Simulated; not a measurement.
Single-point calculation of AlGaAs2

The run: single-point calculation of AlGaAs2 (Pc, 8 atoms in the cell). Method and program: DFT PBE, scalar-relativistic, plane waves, PAW, PAW set soft_1, no spin polarisation.

The structure derives from a Materials Project entry. Figures and captions count atoms from 1; the log counts them from 0 in places.

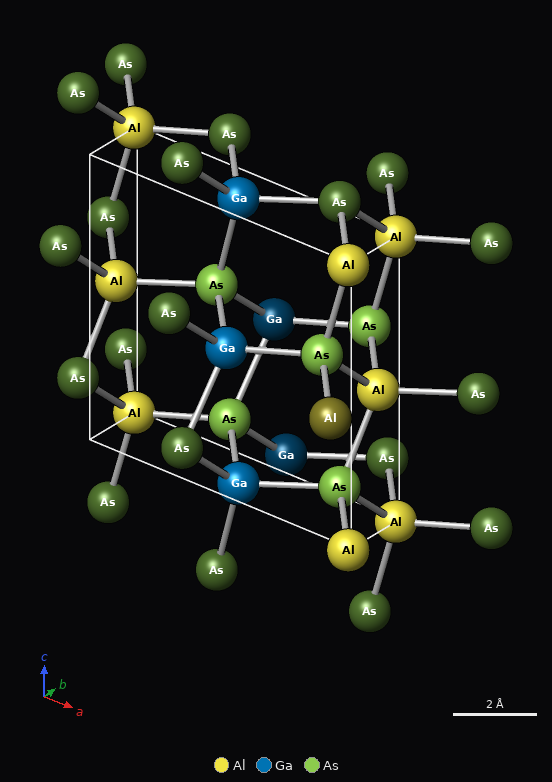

The structure as given in the input (ball-and-stick view of the cell of the calculation, set on other vectors, seen slightly off an axis; neighbours outside the cell are drawn fainter). An atom can appear more than once, as a periodic image.

**Input file**
```yaml
crystal:
  lattice:
    - [2.028655882, -3.5137350587, 0.0]
    - [2.028655882, 1.1712450196, 6.6234030866]
    - [-6.0859676461, -3.5137350587, 0.0]
  atoms:
    - { symbol: Al, position: [0.4380262646, 0.9991891509, 0.499729717] }
    - { symbol: Al, position: [0.0619737354, 0.9991891509, 0.999729717] }
    - { symbol: Ga, position: [0.6244666492, 0.5004876173, 0.0001625391] }
    - { symbol: Ga, position: [-0.1244666492, 0.5004876173, 0.5001625391] }
    - { symbol: As, position: [0.3864043831, 0.3738989855, 0.6246329952] }
    - { symbol: As, position: [0.1135956169, 0.3738989855, 0.1246329952] }
    - { symbol: As, position: [0.5655369661, 0.8764272463, 0.1254757488] }
    - { symbol: As, position: [-0.0655369661, 0.8764272463, 0.6254757488] }
basis:
  ecutwfc: 420
kpoints:
  mp_grid: { grid: [8, 4, 4] }
hamiltonian:
  xc: pbe
  pseudopotentials: { kind: paw, paw: { folder: soft_1 } }
scf:
  occupations: { method: gaussian, width: 0.05 }
output:
  forces: true
  stress: true
  eigenvalues: true
  write_density: true
  write_potential: true
  elf: true
  volumetric_format: npy
```

Run on 2 threads of Arm Neoverse N1, 98 GiB of memory available, shared host.

Launched with:
```bash
dft run input.yaml --threads 2 --pin off --max-ram 4096MiB --backend cpu --events-out ev --progress --plain --runs-dir out
```

**What the program printed**
```
Engine: dft, aarch64-unknown-linux-gnu
Pseudopotentials: kind: paw
Pseudopotential: Al, paw, valence charge 3, recommended cutoff 420 eV (normal), [file]
Pseudopotential: Ga, paw, valence charge 13, recommended cutoff 420 eV (normal), [file]
Pseudopotential: As, paw, valence charge 15, recommended cutoff 420 eV (normal), [file]
Functional definition: PBE
  parameter kappa = 0.804
  parameter beta = 0.06672455060314922
  exchange = pbe_x(kappa = kappa, mu = beta*pi^2/3)
  correlation = pbe_c(beta = beta)
Crystal: 8 atoms, lattice volume = 188.851 Å³
Basis set: ecut = 420 eV, 3699 PW (Γ), exchange–correlation on 60×96×96 points (8 copies of the dense FFT grid, shifted against one another)
Bands: 56, of which v1, the nominal top of the filled ones, is band 46 counted from 1 (45 counted from 0)
Symmetry: 2 space group operations
Space group: Pc (ITA 7), of the structure as read, at distance tolerance 5.7e-5 Å
k-points: 50 of 128 (time reversal used)
Non-local potential: Al, projectors of the file, l = 0: 2, l = 1: 2, l = 2: 1
Non-local potential: Ga, projectors of the file, l = 0: 2, l = 1: 2, l = 2: 3, l = 3: 1
Non-local potential: As, projectors of the file, l = 0: 2, l = 1: 2, l = 2: 3, l = 3: 1
PAW form: soft (Blöchl's): semilocal exchange-correlation on the pseudo side does not see the compensation charge
PAW one-centre angular grid: Al, 110 points (default); XC on 64 Gauss nodes
PAW one-centre angular grid: Ga, 590 points (default); XC on 64 Gauss nodes
PAW one-centre angular grid: As, 590 points (default); XC on 64 Gauss nodes
Initial density: superposition of atomic densities (chi_scale 0.1, normalization cell, long waves kept (reshape's long-wave potential 0.04 eV rms))
Initial wavefunctions: pseudopotential atomic-orbital guess
Functional: x = pbe(κ = 0.804, μ = 0.2195149727645171), c = pbe(β = 0.06672455060314922)
SCF iter   1: F=—  HF=-28068.678471 eV  |F-HF|=—  |Δ(HF+E_count)|=         —  Δρ=3.95e-2  dr2=2.07e0  ethr=3.10e-3  ⟨swp⟩=6.7  Hψ=10826  notcnv=0  defer=5
preconditioner: auto → Resta (q_TF=auto, 2.420 Å⁻¹)  ε∞=3.4  [insulator: Δε(μ)=0.165 eV  Ē_g=12.540 eV  σ=0.050 eV  W_gap=0.98  n_scr=48 (ndim 8)  ℏωp=19.5 eV  f_vac=0.000  D(μ)=0.02/eV (n_scr^D=0)  ε∞_Penn≈3.4]
SCF iter   2: F=—  HF=-28068.410544 eV  |F-HF|=—  |Δ(HF+E_count)|=   2.68e-1  Δρ=2.12e-2  dr2=6.74e-1  ethr=2.25e-3  ⟨swp⟩=2.0  Hψ=3539  notcnv=0  defer=210
SCF iter   3: F=—  HF=-28068.312456 eV  |F-HF|=—  |Δ(HF+E_count)|=   9.81e-2  Δρ=4.38e-3  dr2=3.69e-2  ethr=7.33e-4  ⟨swp⟩=2.0  Hψ=4180  notcnv=0  defer=210
SCF iter   4: F=—  HF=-28068.280988 eV  |F-HF|=—  |Δ(HF+E_count)|=   3.15e-2  Δρ=1.91e-3  dr2=5.80e-3  ethr=4.01e-5  ⟨swp⟩=2.0  Hψ=4680  notcnv=0  defer=210
SCF iter   5: F=—  HF=-28068.285938 eV  |F-HF|=—  |Δ(HF+E_count)|=   4.95e-3  Δρ=4.33e-4  dr2=4.33e-4  ethr=6.31e-6  ⟨swp⟩=3.0  Hψ=4407  notcnv=0  defer=210
SCF iter   6: F=—  HF=-28068.286216 eV  |F-HF|=—  |Δ(HF+E_count)|=   2.78e-4  Δρ=1.76e-4  dr2=7.21e-5  ethr=4.71e-7  ⟨swp⟩=2.0  Hψ=4890  notcnv=0  defer=210
SCF iter   7: F=—  HF=-28068.286252 eV  |F-HF|=—  |Δ(HF+E_count)|=   3.57e-5  Δρ=6.97e-5  dr2=7.14e-6  ethr=7.84e-8  ⟨swp⟩=2.0  Hψ=4558  notcnv=0  defer=210
SCF iter   8: F=—  HF=-28068.286265 eV  |F-HF|=—  |Δ(HF+E_count)|=   1.28e-5  Δρ=1.35e-5  dr2=4.07e-7  ethr=7.76e-9  ⟨swp⟩=2.5  Hψ=4183  notcnv=0  defer=210
SCF iter   9: F=—  HF=-28068.286265 eV  |F-HF|=—  |Δ(HF+E_count)|=   5.30e-7  Δρ=4.17e-6  dr2=4.72e-8  ethr=1.09e-10  ⟨swp⟩=14.3  Hψ=25120  notcnv=0
SCF iter  10: F=-28068.286265 eV  HF=-28068.286265 eV  |F-HF|=7.28e-9  |Δ(HF+E_count)|=   1.77e-8  Δρ=1.91e-6  dr2=7.64e-9  ethr=5.13e-11  ⟨swp⟩=8.2  Hψ=18361  notcnv=0
SCF 1 converged in 10 iterations: F = -28068.286265 eV  dr2 = 7.64e-9
  greatest PAW one-centre occupation: 0.999 electrons in one spin orbital (limit 2), on the As atom at site 5 (counted from 0), in its partial waves of l = 2
```

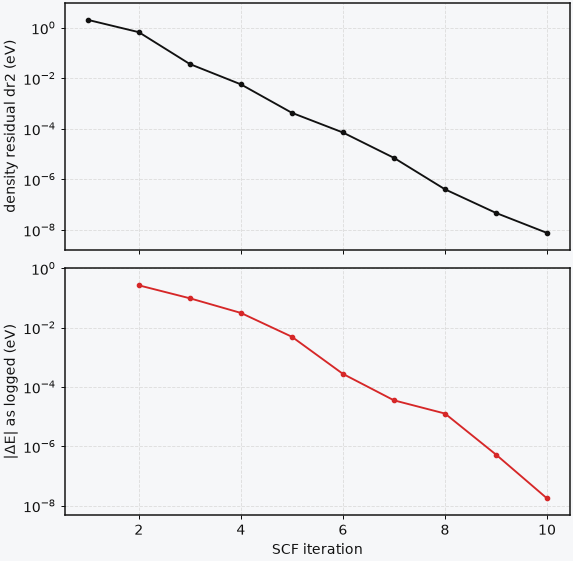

Convergence of the self-consistent field: density residual dr2 and size of the energy change against the SCF iteration. The residual falls at every step.

```
SCF converged after 10 iterations
Free energy (F): -28068.286265 eV
Harris-Foulkes:  -28068.286265 eV  (|F-HF|=7.28e-9)
Internal energy: -28068.286240 eV  (E = F + TS)
E sigma→0 (E₀):  -28068.286253 eV
Entropy (-TS):   -0.000025 eV (-0.003 meV/atom)
Fermi energy:    6.956976 eV
--- Per-component energies (eV) ---
  E_band       = -1233.622073
  E_kinetic    = 654.479498
  E_local      = -12835.074770  (includes V_loc(G=0)·N_el)
  E_nonlocal   = -1740.538753
  E_hartree    = 7208.266639
  E_xc         = -481.292845
  E_vxc        = -462.089303  (∫ρ·V_xc dr)
  E_paw        = -12973.810783  (= ΣΔE_a)
  E_vpaw       = -1266.933164  (= ΣTr[D̂ρ^β])
  E_aug_tail   = -0.000466  (compensation charges beyond the density's cutoff)
  E_ewald      = -7900.314761
  E_smearing   = -0.000025  (= −TS)
  E_closure    = -0.000000  (closes the sum)
  Σ components = -28068.286265   (vs F -28068.286265, Δ=0.00e0)
--- Forces (eV/Å), atoms counted from 1 ---
  atom   1  Al     0.24913321     0.03768063    -0.01389888
  atom   2  Al     0.15719899     0.19691537    -0.01389888
  atom   3  Ga     0.09847060     0.76162588    -0.01697450
  atom   4  Ga     0.70882266    -0.29553490    -0.01697450
  atom   5  As    -0.12869118    -0.79677264     0.01204729
  atom   6  As    -0.75437094     0.28693649     0.01204729
  atom   7  As    -0.33472820     0.19805629     0.01882489
  atom   8  As     0.00415768    -0.38891127     0.01882489
  max |Σ_I F_I| component: 7.18e-6 eV/Å
--- Stress (GPa, compression-positive) ---
       -1.319902      -0.099506       0.895737
       -0.099506      -1.205003       0.517154
        0.895738       0.517154      -0.425342
  P = ⅓ Tr σ = -0.9834 GPa (-9.834 kbar)
--- Band table (eV; the first three rows and the last of 50) ---
  k-point 0: bands = ["-28.3386", "-28.3383", "-28.3306", "-28.3295", "-28.3044", "-28.3042", "-28.2890", "-28.2886", "-28.2862", "-28.2853", "-28.1633", "-28.1626", "-28.1530", "-28.1527", "-28.1505", "-28.1503", "-28.1306", "-28.1302", "-28.1275", "-28.1275", "-8.0611", "-8.0560", "-8.0347", "-8.0217", "-8.0130", "-8.0075", "-7.9791", "-7.9743", "-7.9639", "-7.9589", "-5.4449", "-4.0333", "-3.9735", "-3.3633", "0.4905", "0.6071", "1.0594", "4.2248", "4.4445", "5.2211", "5.5780", "5.7304", "5.9284", "6.1751", "6.4441", "6.8722", "7.0417", "7.7268", "8.0679", "8.1008", "8.8862", "10.3967", "10.4907", "10.7194", "11.0373", "11.1281"]
  k-point 1: bands = ["-28.3385", "-28.3384", "-28.3304", "-28.3297", "-28.3043", "-28.3043", "-28.2889", "-28.2886", "-28.2861", "-28.2855", "-28.1632", "-28.1627", "-28.1530", "-28.1527", "-28.1505", "-28.1504", "-28.1306", "-28.1303", "-28.1274", "-28.1274", "-8.0606", "-8.0546", "-8.0398", "-8.0267", "-8.0067", "-8.0047", "-7.9785", "-7.9749", "-7.9633", "-7.9603", "-5.2925", "-4.3240", "-3.9070", "-3.4843", "0.7570", "0.7930", "1.5904", "3.8445", "4.4737", "4.9410", "5.0014", "5.1356", "5.7638", "5.7712", "6.1538", "6.3708", "7.9236", "8.0664", "8.4425", "8.8586", "9.1951", "10.5058", "10.6339", "10.7459", "10.9250", "11.3702"]
  k-point 2: bands = ["-28.3385", "-28.3385", "-28.3300", "-28.3300", "-28.3043", "-28.3043", "-28.2887", "-28.2887", "-28.2858", "-28.2858", "-28.1629", "-28.1629", "-28.1528", "-28.1528", "-28.1504", "-28.1504", "-28.1305", "-28.1305", "-28.1274", "-28.1274", "-8.0575", "-8.0575", "-8.0362", "-8.0362", "-8.0023", "-8.0023", "-7.9767", "-7.9767", "-7.9622", "-7.9622", "-4.8699", "-4.8699", "-3.7210", "-3.7210", "0.9989", "0.9989", "3.0487", "3.0487", "3.8324", "3.8324", "4.8887", "4.8887", "5.7868", "5.7868", "6.2012", "6.2012", "8.0516", "8.0516", "8.7990", "8.7990", "10.5370", "10.5370", "11.0919", "11.0919", "11.6273", "11.6273"]
  k-point 49: bands = ["-28.3386", "-28.3386", "-28.3294", "-28.3294", "-28.3041", "-28.3041", "-28.2886", "-28.2886", "-28.2859", "-28.2859", "-28.1628", "-28.1628", "-28.1527", "-28.1527", "-28.1504", "-28.1504", "-28.1304", "-28.1304", "-28.1270", "-28.1270", "-8.0859", "-8.0859", "-8.0227", "-8.0227", "-7.9916", "-7.9916", "-7.9743", "-7.9743", "-7.9644", "-7.9644", "-3.9184", "-3.9184", "-3.4045", "-3.4045", "0.2269", "0.2269", "1.0297", "1.0297", "4.2736", "4.2736", "4.3611", "4.3611", "5.4813", "5.4813", "5.7166", "5.7166", "7.4431", "7.4431", "8.2026", "8.2026", "8.6659", "8.6659", "10.8032", "10.8032", "11.4885", "11.4885"]
```

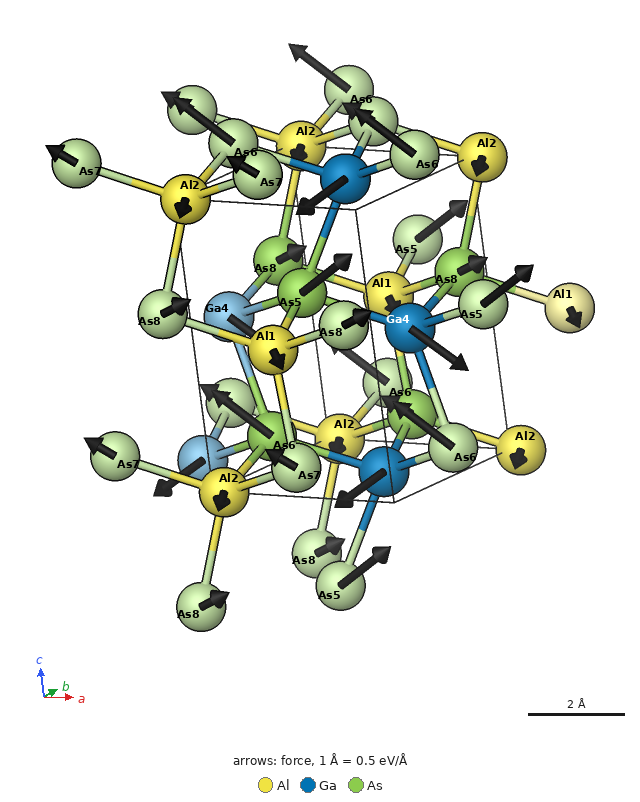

Forces on the atoms as black arrows (ball-and-stick view of the cell of the calculation, seen slightly off an axis; neighbours outside the cell are drawn fainter; atoms are numbered from 1 in the order of the input). The largest act on As5, As6 (0.81 eV/Å); Ga3, Ga4 (0.77 eV/Å); As7, As8 (0.39 eV/Å); Al1, Al2 (0.25 eV/Å). The geometry is not a stationary point of this energy.

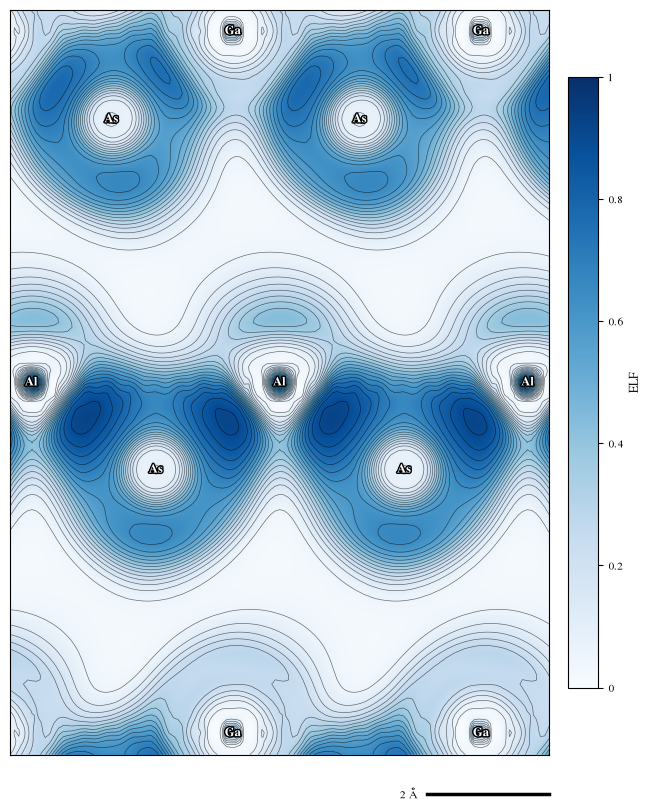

Electron localisation function on the (101) plane of the conventional cell. Atoms in the plane: Al, Ga and As. Ga–As (2.45 Å): the ELF peaks at about 0.75 between the atoms, which marks a covalent bond. Al–As (2.47 Å): the ELF peaks at about 0.90 between the atoms, which marks localised, shared-pair bonding. Ga–As (2.52 Å): the ELF peaks at about 0.80 between the atoms, which marks a covalent bond. In a PAW calculation such maps are meaningful between the atoms, not at the nuclei.

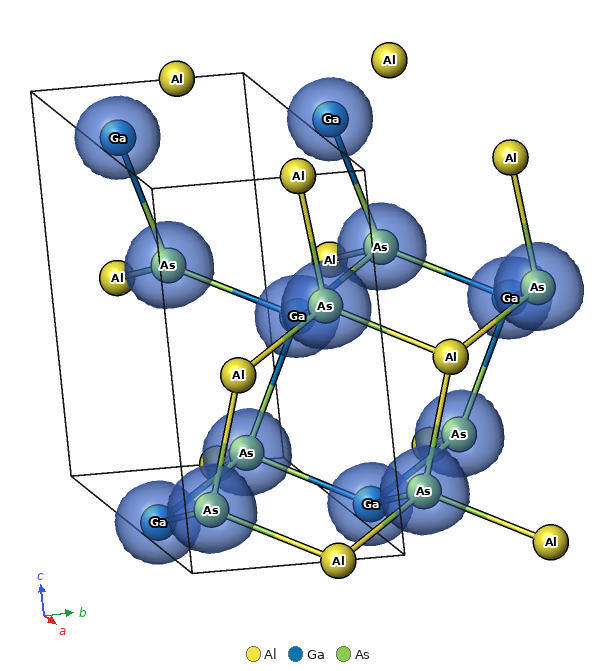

Isosurface of the valence electron density at 0.8 e/Å³ (blue), seen slightly off an axis. Sticks mark near contacts. The outline is the cell set on symmetry axes. At this value the density breaks into separate islands; it holds about 65 % of the electrons treated as valence (semicore included). It is pinched off along the Ga–As (2.45 Å), Al–As (2.47 Å), Ga–As (2.50 Å) and Al–As (2.53 Å) contacts. On the grid the lowest density along these lines, outside the cores, is 0.48 e/Å³ (Ga–As, 2.45 Å), 0.34 e/Å³ (Al–As, 2.47 Å), 0.44 e/Å³ (Ga–As, 2.50 Å) and 0.32 e/Å³ (Al–As, 2.53 Å).

**Results in brief**

| quantity | value |
| --- | --- |
| outcome | converged |
| space group (tolerance 0.01 Å) | Pc (7) |
| electrons treated | 92 |
| free energy | −28068.2863 eV |
| Fermi energy | 6.957 eV |
| gap on the k-point mesh | 0.17 eV |
| pressure | −0.98 GPa |
| largest force (length of the vector) | 0.807 eV/Å |
| wall time | 87 s (CPU time 2.9 min) |
| peak memory | 0.65 GiB |
